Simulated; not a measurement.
System: HfS2 (P-3m1).

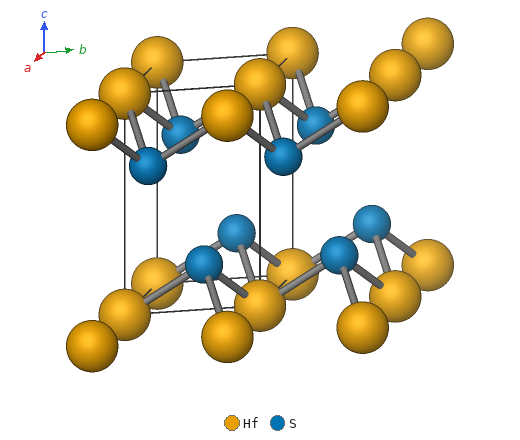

The structure (hafnium orange, sulfur blue). Bonds to atoms that aren't drawn are left out. 2×2×1 cells are drawn. Some periodic images of atoms are drawn too.

The structure is trigonal, space group P-3m1 (No. 164). The conventional cell has a = 3.635 Å, b = 3.635 Å, c = 5.850 Å, α = 90.00°, β = 90.00°, γ = 120.00°. Hf has 6 S at 2.55 Å nearest. Nearest to S lie 3 Hf at 2.55 Å. Farther neighbours and most contacts between anions are not listed.

```
Hf S
1.0
     3.63500    0.00000    0.00000
    -1.81750    3.14800    0.00000
     0.00000    0.00000    5.85000
Hf S
1 2
Direct
  0.00000 0.00000 0.00000
  0.66667 0.33333 0.75306
  0.33333 0.66667 0.24694
```

Geometry: measured lattice cell, ions relaxed with PBE; the structure entry is the Materials Project's. The runs that relaxed it are not among those shown. Spin-orbit coupling is left out unless a run names it.

Gaps computed with an electronic-structure code without a self-energy: PBEsol 0.90 eV, PBE 0.99 eV, HSE06 1.81 eV, PBE0 2.50 eV and DDH-PBE0 1.67 eV.

Estimate the G0W0@PBE gap with 6×6×4 mesh, 429 empty bands, screening to 200 eV, PAW set soft_1 files.

About 1.91 eV: on its mesh the run moves the gap from 0.99 eV by +0.92 eV. Among the scalar-relativistic levels given, HSE06 is nearest (−0.10 eV). Bands and cutoff are finite, so the gap is not at the basis limit. The miss can reach some tenths of an eV and take either sign; the mesh is an error of its own. The 6×6×4 mesh is coarse for this cell (its supercell is 22 Å along the shortest edge). The RPA ε∞ on it, from the PBE start, is 4.99 and 11.44; such meshes misread the long-range screening, most where the gap is narrow. The many-body steps are scalar-relativistic: spin-orbit coupling is not in them.

Measured cost of this study's runs, whether or not they are used above (HfS2, 3 atoms, cutoff 420 eV), all on 1 × NVIDIA H100 80GB HBM3 (shared by up to 6 runs) with 3 threads of AMD EPYC 7R13 (Zen 3), shared host:

| run | level | k-mesh | empty bands | screening cutoff | frequencies | wall time |
| --- | --- | --- | --- | --- | --- | --- |
| SCF and bands | PBE | 12×12×4 | – | – | – | 10 s |
| G0W0 | PBE | 6×6×4 | 429 | 200 eV | contour deformation | 57 s |
| SCF and bands | HSE06 | 6×6×4 | – | – | – | 21 s |
| SCF and bands | PBE0 | 6×6×4 | – | – | – | 26 s |
| SCF and bands | PBEsol | 12×12×4 | – | – | – | 11 s |
| SCF and bands | dielectric-dependent PBE0 | 6×6×4 | – | – | – | 1.8 min |

[Paths, hosts, dates, memory and timing lines, banners, echoed tables and standing remarks are left out of the program output.]

[Logs are printed without paths, hosts, clocks, repeated set-up lines and the standing remarks that a program may print on its own settings, such as how far it seeks lower states.]

[Runs of the session that timed out or met a known fault of the program may be left out.]

[Cells called generated may have been cut or substituted from an entry of the Crystallography Open Database or the Materials Project.]

[Hosts, paths, dates, database ids (printed as entryN), source tags and the programs' standing remarks are cut or masked in the printed files.]
